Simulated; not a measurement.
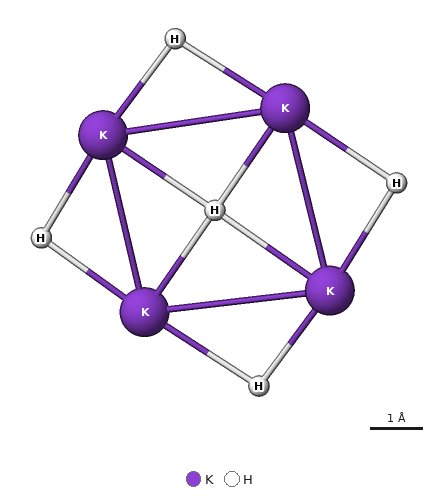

*The input geometry (ball-and-stick view, seen at a tilt). Sticks mark near contacts.*

Bond lengths as drawn: H–K 2.47 to 2.72 Å and K–K 3.70 to 3.79 Å.

K$_{4}$H$_{5}$ (charge +3): single-point calculation

System: K$_{4}$H$_{5}$, charge +3.
Method: UKS LC-wPBE/def2-SVPD.

Some settings of this run were made unusual or wrong on purpose. The geometry comes from this level: PBE0-D4/def2-SVPD.

## Input file
```yaml
crystal:
  periodic: [false, false, false]
  atoms:
    - {symbol: K, position_ang: [-2.309644, 1.245779, -0.576977]}
    - {symbol: K, position_ang: [1.248862, 2.303033, 0.199822]}
    - {symbol: K, position_ang: [-1.188535, -2.337458, -0.158115]}
    - {symbol: K, position_ang: [2.293949, -1.238314, 0.489501]}
    - {symbol: H, position_ang: [-0.988343, 3.537497, -0.309350]}
    - {symbol: H, position_ang: [0.945046, -3.448960, 0.389856]}
    - {symbol: H, position_ang: [0.036733, -0.007472, -0.005688]}
    - {symbol: H, position_ang: [-3.433168, -1.037702, -0.676542]}
    - {symbol: H, position_ang: [3.378706, 1.039502, 0.694652]}
basis:
  gaussian: {orbitals: def2-SVPD}
total_charge: 3
magnetization: {spin_polarized: true, initial_magnetization: 0}
hamiltonian: {xc: {name: LC-wPBE}}
scf: {omitted_lower_state_checks: [starts]}
output: {forces: true}
```

Run as:
```bash
dft run in.yaml --threads 4 --pin off --events-out ev --progress --plain --max-ram 3916MiB
```

## What the program printed
```
Functional definition: LC-wPBE
  name "LC-wPBE"
  cite "Vydrov & Scuseria, J. Chem. Phys. 125, 234109 (2006) doi:10.1063/1.2409292"
  cite "Heyd & Scuseria, J. Chem. Phys. 120, 7274 (2004) doi:10.1063/1.1668634"
  cite "Ernzerhof & Perdew, J. Chem. Phys. 109, 3313 (1998) doi:10.1063/1.476928"
  cite "Perdew, Burke & Ernzerhof, Phys. Rev. Lett. 77, 3865 (1996) doi:10.1103/PhysRevLett.77.3865"
  parent pbe
  parameter omega = 0.4/bohr
  exchange = pbe_x_sr(omega) + exact_x_lr(omega)
  correlation = pbe_c
these checks for a lower state are left out or cut short: starts
1512 factors; their error is unknown
738 factors; integrals over basis functions are off by at most 4.0e-5 eV
mean field evaluation 1: about -65309.8144 eV, gradient 2.0e1 eV
mean field evaluation 2: about -65299.8783 eV, gradient 2.9e1 eV
mean field evaluation 4: about -65313.4996 eV, gradient 1.0e1 eV
mean field evaluation 8: about -65314.8745 eV, gradient 4.5e-1 eV
mean field evaluation 16: about -65324.1806 eV, gradient 1.2e0 eV
mean field -65324.12767259 eV, -2400.6174136836 hartree, gradient 1.2e-5 eV, S^2 1.998412; 0 other end points of the search recorded, 0 dependent functions left out
the calculation of the forces begins
reference -65324.12767262 eV, -2400.6174136847 hartree; 39, 39 occupied and 109, 109 virtual orbitals, 1512 factors
Total energy: -65324.12767262 eV, -2400.6174136847 hartree
Atom 0 at    -2.309644     1.245779    -0.576977 Å, force    -0.553400     0.420889    -0.161043 eV/Å
Atom 1 at     1.248862     2.303033     0.199822 Å, force     0.275038     0.732083     0.048988 eV/Å
Atom 2 at    -1.188535    -2.337458    -0.158115 Å, force    -0.521832    -0.586585    -0.083762 eV/Å
Atom 3 at     2.293949    -1.238314     0.489501 Å, force     0.685663    -0.436615     0.124857 eV/Å
Atom 4 at    -0.988343     3.537497    -0.309350 Å, force    -0.123146     0.339394    -0.031265 eV/Å
Atom 5 at     0.945046    -3.448960     0.389856 Å, force     0.217899    -0.433893     0.082592 eV/Å
Atom 6 at     0.036733    -0.007472    -0.005688 Å, force    -0.067160     0.008917    -0.015254 eV/Å
Atom 7 at    -3.433168    -1.037702    -0.676542 Å, force    -0.357588    -0.178790    -0.061829 eV/Å
Atom 8 at     3.378706     1.039502     0.694652 Å, force     0.444526     0.134599     0.096716 eV/Å
Dipole moment:    -0.029048     0.006079    -0.005091 e Å
Checks for a lower state left out: starts
```

## Outcome

| quantity | value |
| --- | --- |
| outcome | converged |
| total energy | −65324.1277 eV |
| ⟨S²⟩ | 1.998 |
| SCF solution under orbital rotations | stable |
| largest force (length of the vector) | 0.822 eV/Å |
| hardware | 4 threads of Arm Neoverse V2, 23 GiB of memory available, shared host |
| wall time | 8 s (CPU time 29 s) |
| peak memory | 0.57 GiB |

## Diagnosis

This input holds a deliberate fault: charge. The run converged all the same; its numbers are those of the faulty input and shouldn't be used. ⟨S²⟩ is 2.00 against 0.00 for a pure state: the solution is spin-contaminated.
